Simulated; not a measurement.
# Run report: MoN$_{2}$, geometry relaxation (part 1 of 2)

System: MoN$_{2}$ (6 atoms in the cell).
Method: DFT PBEsol, scalar-relativistic, plane waves, PAW, no spin polarisation.

The structure derives from a Materials Project entry. It belongs to a series of runs on one base structure; here: all N atoms moved 0.1 A in one direction; relaxed back.

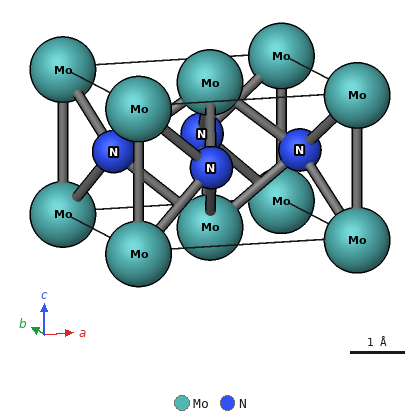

Fig. 1: The starting structure (ball-and-stick view of the cell of the calculation, seen slightly off an axis). An atom can appear more than once, as a periodic image.

**Key numbers**

| quantity | value |
| --- | --- |
| outcome | converged |
| space group (tolerance 0.01 Å) | P1 (1) → P4/mbm (127) |
| electrons treated | 48 |
| free energy | −11309.6742 eV |
| Fermi energy | 19.692 eV |
| gap on the k-point mesh | none (metallic) |
| pressure | 0.01 GPa |
| final volume | 50.14 Å³ |
| largest force (length of the vector) at the end | 0.003 eV/Å |
| final cell | a = 4.289 Å, b = 4.289 Å, c = 2.725 Å, α = 90.00°, β = 90.00°, γ = 90.00° |
| hardware | 2 threads of Arm Neoverse V1, 24 GiB of memory available, shared host |
| wall time | 4.4 min (CPU time 8.8 min) |
| peak memory | 0.78 GiB |

**The input**
```yaml
crystal:
  lattice:
    - [4.2866467465, 0.0, 0.0]
    - [0.0, 4.2866467465, 0.0]
    - [0.0, 0.0, 2.7284347074]
  atoms:
    - { symbol: Mo, position: [0.5091817355, 0.4980594183, -0.0194841825] }
    - { symbol: Mo, position: [0.0091817355, -0.0019405817, -0.0194841825] }
    - { symbol: "N", position: [0.8827046946, 0.3882658533, 0.5097420913] }
    - { symbol: "N", position: [0.1081135698, 0.6136747285, 0.5097420913] }
    - { symbol: "N", position: [0.3827046946, 0.1136747285, 0.5097420913] }
    - { symbol: "N", position: [0.6081135698, 0.8882658533, 0.5097420913] }
basis:
  ecutwfc: 420
kpoints:
  mp_grid: { grid: [8, 8, 12] }
hamiltonian:
  xc: pbesol
scf:
  occupations: { method: gaussian, width: 0.15 }
output:
  forces: true
  stress: true
  eigenvalues: true
relax:
  adjacent_minimum: "off"
  f_tol: 0.01
  max_steps: 80
  cell: { stress_tol: 0.1 }
```

Command:
```bash
dft run input.yaml --threads 2 --pin off --max-ram 5120MiB --backend cpu --events-out ev --progress --plain --runs-dir out
```

**What the program printed**
```
Engine: dft, aarch64-unknown-linux-gnu
Pseudopotentials: kind: paw
Pseudopotential: Mo, paw, valence charge 14, recommended cutoff 420 eV (normal), Mo.paw
Pseudopotential: N, paw, valence charge 5, recommended cutoff 420 eV (normal), N.paw
Functional definition: PBEsol
  exchange = pbesol_x
  correlation = pbesol_c
Crystal: 6 atoms, lattice volume = 50.136 Å³
Basis set: ecut = 420 eV, 993 PW (Γ), exchange–correlation on 60×60×40 points (8 copies of the dense FFT grid, shifted against one another)
Bands: 30, of which v1, the nominal top of the filled ones, is band 24 counted from 1 (23 counted from 0)
Symmetry: 1 space group operations
Space group: P1 (ITA 1), of the structure as read, at distance tolerance 3.7e-5 Å
k-points: 388 of 768 (time reversal used)
Non-local potential: Mo, projectors of the file, l = 0: 3, l = 1: 2, l = 2: 2, l = 3: 1
Non-local potential: N, projectors of the file, l = 0: 2, l = 1: 2, l = 2: 1
PAW form: soft (Blöchl's): semilocal exchange-correlation on the pseudo side does not see the compensation charge
PAW frozen core: Mo, regenerated for the run's functional, and the local potential with it (the file was generated under x = pbe(κ = 0.804, μ = 0.2195149727645171), c = pbe(β = 0.06672455060314922))
PAW frozen core: N, regenerated for the run's functional, and the local potential with it (the file was generated under x = pbe(κ = 0.804, μ = 0.2195149727645171), c = pbe(β = 0.06672455060314922))
PAW one-centre angular grid: Mo, 590 points (default); XC on 64 Gauss nodes
PAW one-centre angular grid: N, 110 points (default); XC on 64 Gauss nodes
Initial density: superposition of atomic densities (neutral atoms: chi_scale 0, normalization atom), corrected by the library's trained network
Initial wavefunctions: pseudopotential atomic-orbital guess
Functional: x = pbesol(κ = 0.804, μ = 0.12345679012345678), c = pbesol(β = 0.046)
SCF iter   1: F=—  HF=-11309.586953 eV  |F-HF|=—  |Δ(HF+E_count)|=         —  Δρ=1.31e-2  dr2=5.56e-2  ethr=1.77e-3  ⟨swp⟩=5.0  Hψ=49205  notcnv=0
preconditioner: auto → Kerker (q_TF=auto, 2.709 Å⁻¹)  [metal: Δε(μ)=0.003 eV  Ē_g=10.404 eV  σ=0.150 eV  W_gap=0.01  n_scr=10 (ndim 8)  ℏωp=29.7 eV  f_vac=0.000  D(μ)=1.40/eV (n_scr^D=8)]
SCF iter   2: F=—  HF=-11309.577434 eV  |F-HF|=—  |Δ(HF+E_count)|=   9.52e-3  Δρ=7.29e-3  dr2=1.59e-2  ethr=1.16e-4  ⟨swp⟩=1.0  Hψ=14789  notcnv=0
SCF iter   3: F=—  HF=-11309.573718 eV  |F-HF|=—  |Δ(HF+E_count)|=   3.72e-3  Δρ=8.44e-4  dr2=2.53e-4  ethr=3.32e-5  ⟨swp⟩=2.9  Hψ=20321  notcnv=0
SCF iter   4: F=—  HF=-11309.573678 eV  |F-HF|=—  |Δ(HF+E_count)|=   3.96e-5  Δρ=1.63e-4  dr2=1.87e-5  ethr=5.27e-7  ⟨swp⟩=2.6  Hψ=19397  notcnv=0
SCF iter   5: F=—  HF=-11309.573661 eV  |F-HF|=—  |Δ(HF+E_count)|=   1.76e-5  Δρ=4.61e-5  dr2=9.37e-7  ethr=3.89e-8  ⟨swp⟩=2.0  Hψ=15837  notcnv=0
SCF iter   6: F=-11309.573660 eV  HF=-11309.573660 eV  |F-HF|=4.40e-8  |Δ(HF+E_count)|=   1.40e-7  Δρ=1.10e-5  dr2=7.61e-8  ethr=2.08e-10  ⟨swp⟩=8.4  Hψ=50379  notcnv=0
SCF 1 converged in 6 iterations: F = -11309.573660 eV  dr2 = 7.61e-8
  greatest PAW one-centre occupation: 0.999 electrons in one spin orbital (limit 2), on the Mo atom at site 1 (counted from 0), in its partial waves of l = 0
relax step   1: F+E_penalty+E_count = -11309.57366032 eV  Δ(F+E_penalty+E_count) = +0.000e0 eV  max|allowed force component| = 1.162e0 eV/Å  Δτ_max = 0.0000 Å  P = +1.853 GPa  Ω = 50.136 Å³  (6 SCF iters, dr2 threshold 1.00e-7 eV, accepted)
Crystal: 6 atoms, lattice volume = 50.250 Å³
Basis set: ecut = 420 eV, 995 PW (Γ), exchange–correlation on 60×60×40 points (8 copies of the dense FFT grid, shifted against one another)
Initial density: handed on by an earlier stage of this run
Initial wavefunctions: those handed on with the density
iter 1 solved again at ethr=2.90e-5 eV; its pass at ethr=3.10e-3 eV (dr2=1.39e-2 eV) is discarded
SCF iter   1: F=—  HF=-11309.636694 eV  |F-HF|=—  |Δ(HF+E_count)|=         —  Δρ=8.83e-3  dr2=1.42e-2  ethr=2.90e-5  ⟨swp⟩=1.5  Hψ=62807  notcnv=0
preconditioner: auto → Kerker (q_TF=auto, 2.708 Å⁻¹)  [metal: Δε(μ)=0.004 eV  Ē_g=10.314 eV  σ=0.150 eV  W_gap=0.02  n_scr=10 (ndim 8)  ℏωp=29.6 eV  f_vac=0.000  D(μ)=1.47/eV (n_scr^D=8)]
SCF iter   2: F=—  HF=-11309.634846 eV  |F-HF|=—  |Δ(HF+E_count)|=   1.85e-3  Δρ=4.85e-3  dr2=4.74e-3  ethr=2.90e-5  ⟨swp⟩=1.0  Hψ=11640  notcnv=0
SCF iter   3: F=—  HF=-11309.633857 eV  |F-HF|=—  |Δ(HF+E_count)|=   9.89e-4  Δρ=5.76e-4  dr2=2.16e-4  ethr=9.87e-6  ⟨swp⟩=2.8  Hψ=18720  notcnv=0
SCF iter   4: F=—  HF=-11309.633821 eV  |F-HF|=—  |Δ(HF+E_count)|=   3.65e-5  Δρ=2.49e-4  dr2=2.94e-5  ethr=4.50e-7  ⟨swp⟩=2.4  Hψ=16888  notcnv=0
SCF iter   5: F=—  HF=-11309.633815 eV  |F-HF|=—  |Δ(HF+E_count)|=   5.57e-6  Δρ=3.41e-5  dr2=6.24e-7  ethr=6.12e-8  ⟨swp⟩=2.0  Hψ=15888  notcnv=0
SCF iter   6: F=-11309.633815 eV  HF=-11309.633815 eV  |F-HF|=3.28e-8  |Δ(HF+E_count)|=   1.09e-7  Δρ=7.83e-6  dr2=4.51e-8  ethr=1.25e-9  ⟨swp⟩=5.2  Hψ=46103  notcnv=0
SCF 2 converged in 6 iterations: F = -11309.633815 eV  dr2 = 4.51e-8
relax step   2: F+E_penalty+E_count = -11309.63381522 eV  Δ(F+E_penalty+E_count) = -6.015e-2 eV  max|allowed force component| = 3.548e-1 eV/Å  Δτ_max = 0.0325 Å  P = +0.156 GPa  Ω = 50.250 Å³  energy of the carried Pulay correction = -5.129e-4 eV  (6 SCF iters, dr2 threshold 6.00e-7 eV, accepted)
Crystal: 6 atoms, lattice volume = 50.222 Å³
iter 1 solved again at ethr=4.30e-6 eV; its pass at ethr=3.10e-3 eV (dr2=2.06e-3 eV) is discarded
SCF iter   1: F=—  HF=-11309.653111 eV  |F-HF|=—  |Δ(HF+E_count)|=         —  Δρ=3.00e-3  dr2=1.97e-3  ethr=4.30e-6  ⟨swp⟩=2.1  Hψ=59243  notcnv=0
preconditioner: auto → Kerker (q_TF=auto, 2.708 Å⁻¹)  [metal: Δε(μ)=0.008 eV  Ē_g=10.315 eV  σ=0.150 eV  W_gap=0.03  n_scr=10 (ndim 8)  ℏωp=29.6 eV  f_vac=0.000  D(μ)=1.47/eV (n_scr^D=8)]
SCF iter   2: F=—  HF=-11309.652862 eV  |F-HF|=—  |Δ(HF+E_count)|=   2.49e-4  Δρ=1.60e-3  dr2=5.32e-4  ethr=4.10e-6  ⟨swp⟩=1.5  Hψ=12720  notcnv=0
SCF iter   3: F=—  HF=-11309.652760 eV  |F-HF|=—  |Δ(HF+E_count)|=   1.02e-4  Δρ=2.84e-4  dr2=3.87e-5  ethr=1.11e-6  ⟨swp⟩=2.6  Hψ=17517  notcnv=0
SCF iter   4: F=—  HF=-11309.652752 eV  |F-HF|=—  |Δ(HF+E_count)|=   8.37e-6  Δρ=8.22e-5  dr2=2.41e-6  ethr=8.06e-8  ⟨swp⟩=2.3  Hψ=16939  notcnv=0
iter 5 did not close the SCF: its close was put off for the readings that it lacked (scf_convergence_deferred on its scf_iter line)
SCF iter   5: F=-11309.652752 eV  HF=-11309.652752 eV  |F-HF|=3.40e-8  |Δ(HF+E_count)|=   3.97e-7  Δρ=1.07e-5  dr2=6.02e-8  ethr=5.02e-9  ⟨swp⟩=2.1  Hψ=16337  notcnv=0
SCF iter   6: F=-11309.652752 eV  HF=-11309.652752 eV  |F-HF|=2.74e-9  |Δ(HF+E_count)|=   7.26e-9  Δρ=2.05e-6  dr2=3.55e-9  ethr=1.25e-10  ⟨swp⟩=2.0  Hψ=38257  notcnv=0
SCF 3 converged in 6 iterations: F = -11309.652752 eV  dr2 = 3.55e-9
relax step   3: F+E_penalty+E_count = -11309.65275170 eV  Δ(F+E_penalty+E_count) = -1.894e-2 eV  max|allowed force component| = 2.859e-1 eV/Å  Δτ_max = 0.0129 Å  P = -0.004 GPa  Ω = 50.222 Å³  energy of the carried Pulay correction = -3.882e-4 eV  (6 SCF iters, dr2 threshold 6.00e-7 eV, accepted)
Crystal: 6 atoms, lattice volume = 50.059 Å³
Basis set: ecut = 420 eV, 985 PW (Γ), exchange–correlation on 60×60×40 points (8 copies of the dense FFT grid, shifted against one another)
iter 1 solved again at ethr=1.84e-5 eV; its pass at ethr=3.10e-3 eV (dr2=8.83e-3 eV) is discarded
SCF iter   1: F=—  HF=-11309.675652 eV  |F-HF|=—  |Δ(HF+E_count)|=         —  Δρ=6.54e-3  dr2=8.92e-3  ethr=1.84e-5  ⟨swp⟩=1.9  Hψ=62588  notcnv=0
preconditioner: auto → Kerker (q_TF=auto, 2.709 Å⁻¹)  [metal: Δε(μ)=0.015 eV  Ē_g=10.334 eV  σ=0.150 eV  W_gap=0.06  n_scr=10 (ndim 8)  ℏωp=29.7 eV  f_vac=0.000  D(μ)=1.45/eV (n_scr^D=8)]
SCF iter   2: F=—  HF=-11309.674707 eV  |F-HF|=—  |Δ(HF+E_count)|=   9.45e-4  Δρ=3.76e-3  dr2=3.21e-3  ethr=1.84e-5  ⟨swp⟩=1.0  Hψ=11640  notcnv=0
SCF iter   3: F=—  HF=-11309.674023 eV  |F-HF|=—  |Δ(HF+E_count)|=   6.84e-4  Δρ=3.91e-4  dr2=6.10e-5  ethr=6.68e-6  ⟨swp⟩=2.2  Hψ=16338  notcnv=0
SCF iter   4: F=—  HF=-11309.674010 eV  |F-HF|=—  |Δ(HF+E_count)|=   1.24e-5  Δρ=1.50e-4  dr2=6.81e-6  ethr=1.27e-7  ⟨swp⟩=2.2  Hψ=17787  notcnv=0
iter 5 did not close the SCF: its close was put off for the readings that it lacked (scf_convergence_deferred on its scf_iter line)
SCF iter   5: F=-11309.674010 eV  HF=-11309.674010 eV  |F-HF|=3.15e-8  |Δ(HF+E_count)|=   6.98e-7  Δρ=2.35e-5  dr2=1.78e-7  ethr=1.42e-8  ⟨swp⟩=2.7  Hψ=18829  notcnv=0
SCF iter   6: F=-11309.674010 eV  HF=-11309.674010 eV  |F-HF|=2.91e-11  |Δ(HF+E_count)|=   1.40e-8  Δρ=4.33e-6  dr2=5.44e-9  ethr=3.71e-10  ⟨swp⟩=2.3  Hψ=42745  notcnv=0
SCF 4 converged in 6 iterations: F = -11309.674010 eV  dr2 = 5.44e-9
relax step   4: F+E_penalty+E_count = -11309.67400960 eV  Δ(F+E_penalty+E_count) = -2.126e-2 eV  max|allowed force component| = 5.131e-2 eV/Å  Δτ_max = 0.0368 Å  P = +0.569 GPa  Ω = 50.059 Å³  energy of the carried Pulay correction = +3.472e-4 eV  (6 SCF iters, dr2 threshold 6.00e-7 eV, accepted)
Crystal: 6 atoms, lattice volume = 50.126 Å³
iter 1 solved again at ethr=2.31e-7 eV; its pass at ethr=3.10e-3 eV (dr2=1.11e-4 eV) is discarded
SCF iter   1: F=—  HF=-11309.674197 eV  |F-HF|=—  |Δ(HF+E_count)|=         —  Δρ=5.93e-4  dr2=9.49e-5  ethr=2.31e-7  ⟨swp⟩=3.0  Hψ=65686  notcnv=0
preconditioner: auto → Kerker (q_TF=auto, 2.709 Å⁻¹)  [metal: Δε(μ)=0.019 eV  Ē_g=10.315 eV  σ=0.150 eV  W_gap=0.07  n_scr=10 (ndim 8)  ℏωp=29.7 eV  f_vac=0.000  D(μ)=1.45/eV (n_scr^D=8)]
SCF iter   2: F=—  HF=-11309.674183 eV  |F-HF|=—  |Δ(HF+E_count)|=   1.36e-5  Δρ=3.12e-4  dr2=2.64e-5  ethr=1.98e-7  ⟨swp⟩=1.1  Hψ=12027  notcnv=0
SCF iter   3: F=—  HF=-11309.674177 eV  |F-HF|=—  |Δ(HF+E_count)|=   6.28e-6  Δρ=5.14e-5  dr2=1.34e-6  ethr=5.51e-8  ⟨swp⟩=2.7  Hψ=17894  notcnv=0
iter 4 did not close the SCF: its close was put off for the readings that it lacked (scf_convergence_deferred on its scf_iter line)
SCF iter   4: F=-11309.674177 eV  HF=-11309.674177 eV  |F-HF|=3.55e-8  |Δ(HF+E_count)|=   3.06e-7  Δρ=1.45e-5  dr2=7.96e-8  ethr=2.79e-9  ⟨swp⟩=2.0  Hψ=16386  notcnv=0
iter 5 did not close the SCF: its close was put off for the readings that it lacked (scf_convergence_deferred on its scf_iter line)
SCF iter   5: F=-11309.674177 eV  HF=-11309.674177 eV  |F-HF|=3.01e-9  |Δ(HF+E_count)|=   1.16e-8  Δρ=4.13e-6  dr2=6.79e-9  ethr=1.66e-10  ⟨swp⟩=2.0  Hψ=17838  notcnv=0
SCF iter   6: F=-11309.674177 eV  HF=-11309.674177 eV  |F-HF|=1.44e-10  |Δ(HF+E_count)|=  5.62e-10  Δρ=7.52e-7  dr2=3.36e-10  ethr=1.42e-11  ⟨swp⟩=1.4  Hψ=32303  notcnv=0
SCF 5 converged in 6 iterations: F = -11309.674177 eV  dr2 = 3.36e-10
  greatest PAW one-centre occupation: 0.999 electrons in one spin orbital (limit 2), on the Mo atom at site 0 (counted from 0), in its partial waves of l = 0
relax step   5: F+E_penalty+E_count = -11309.67417662 eV  Δ(F+E_penalty+E_count) = -1.670e-4 eV  max|allowed force component| = 1.682e-2 eV/Å  Δτ_max = 0.0023 Å  P = +0.054 GPa  Ω = 50.126 Å³  energy of the carried Pulay correction = +4.563e-5 eV  (6 SCF iters, dr2 threshold 6.00e-7 eV, accepted)
Crystal: 6 atoms, lattice volume = 50.162 Å³
iter 1 solved again at ethr=5.13e-8 eV; its pass at ethr=3.10e-3 eV (dr2=2.46e-5 eV) is discarded
SCF iter   1: F=—  HF=-11309.674059 eV  |F-HF|=—  |Δ(HF+E_count)|=         —  Δρ=2.44e-4  dr2=2.43e-5  ethr=5.13e-8  ⟨swp⟩=2.9  Hψ=64314  notcnv=0
preconditioner: auto → Kerker (q_TF=auto, 2.708 Å⁻¹)  [metal: Δε(μ)=0.019 eV  Ē_g=10.309 eV  σ=0.150 eV  W_gap=0.07  n_scr=10 (ndim 8)  ℏωp=29.7 eV  f_vac=0.000  D(μ)=1.45/eV (n_scr^D=8)]
SCF iter   2: F=—  HF=-11309.674056 eV  |F-HF|=—  |Δ(HF+E_count)|=   2.14e-6  Δρ=1.16e-4  dr2=5.19e-6  ethr=5.07e-8  ⟨swp⟩=1.4  Hψ=12133  notcnv=0
iter 3 did not close the SCF: its close was put off for the readings that it lacked (scf_convergence_deferred on its scf_iter line)
SCF iter   3: F=-11309.674055 eV  HF=-11309.674055 eV  |F-HF|=1.47e-7  |Δ(HF+E_count)|=   1.29e-6  Δρ=2.33e-5  dr2=2.46e-7  ethr=1.08e-8  ⟨swp⟩=2.3  Hψ=15778  notcnv=0
iter 4 did not close the SCF: its close was put off for the readings that it lacked (scf_convergence_deferred on its scf_iter line)
SCF iter   4: F=-11309.674055 eV  HF=-11309.674055 eV  |F-HF|=2.55e-9  |Δ(HF+E_count)|=   5.46e-8  Δρ=4.87e-6  dr2=5.85e-9  ethr=5.11e-10  ⟨swp⟩=2.2  Hψ=17051  notcnv=0
iter 5 did not close the SCF: its close was put off for the readings that it lacked (scf_convergence_deferred on its scf_iter line)
SCF iter   5: F=-11309.674055 eV  HF=-11309.674055 eV  |F-HF|=1.33e-10  |Δ(HF+E_count)|=  7.06e-10  Δρ=8.30e-7  dr2=3.17e-10  ethr=1.22e-11  ⟨swp⟩=2.2  Hψ=18165  notcnv=0
SCF iter   6: F=-11309.674055 eV  HF=-11309.674055 eV  |F-HF|=1.64e-11  |Δ(HF+E_count)|=  2.73e-11  Δρ=2.72e-7  dr2=3.30e-11  ethr=1.00e-12  ⟨swp⟩=1.0  Hψ=30960  notcnv=0
the search or the solves at the SCF's close seem to have found levels that the self-consistency loop had missed (the run counts 1). By its estimate they hold under 1e-12 electrons; where the run keeps them, the occupations were computed again with them
SCF 6 converged in 6 iterations: F = -11309.674055 eV  dr2 = 3.30e-11
relax step   6: F+E_penalty+E_count = -11309.67405515 eV  Δ(F+E_penalty+E_count) = +1.215e-4 eV  max|allowed force component| = 6.755e-3 eV/Å  Δτ_max = 0.0003 Å  P = -0.208 GPa  Ω = 50.162 Å³  energy of the carried Pulay correction = -1.164e-4 eV  (6 SCF iters, dr2 threshold 3.96e-7 eV, accepted)
Crystal: 6 atoms, lattice volume = 50.135 Å³
iter 1 solved again at ethr=2.36e-8 eV; its pass at ethr=3.10e-3 eV (dr2=1.13e-5 eV) is discarded
```
